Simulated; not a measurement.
# The crystal structure of Cu₂S

Cu₂S (space group Fm3̄m, No. 225), with a = 5.471 Å. Cell and atoms were relaxed with PBEsol.

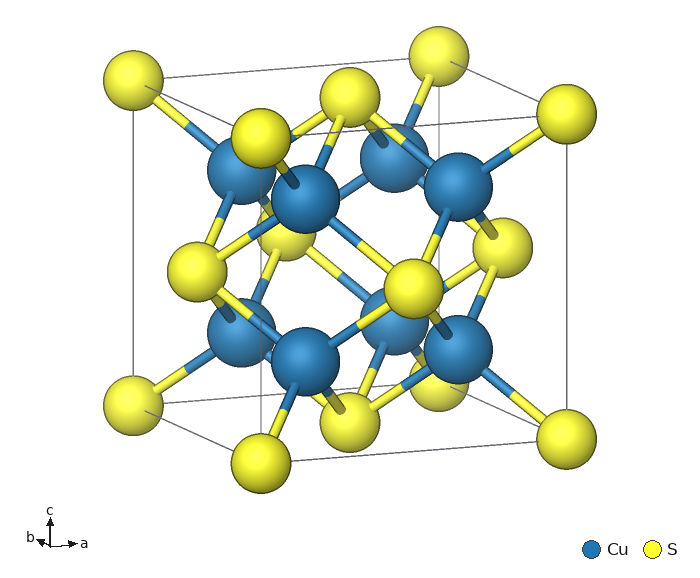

The frame is the conventional cell.

Each Cu has four S neighbours, 2.37 Å away, at the corners of a regular tetrahedron. The CuS₄ tetrahedra share edges and corners with one another. Each S is bound to eight Cu. Taken together, the bonds run through the whole crystal in three dimensions.

The conventional cell holds 4 formula units in 163.8 Å³, which makes a density of 6.45 g/cm³. Whether Cu₂S takes this structure at room conditions isn't tested here.

Measured cost: 6.7 s on 4 threads of Arm Neoverse V2, shared host (cell relaxation, PBEsol, Cu2S, 3 atoms, k-mesh 16×16×16, cutoff 420 eV).
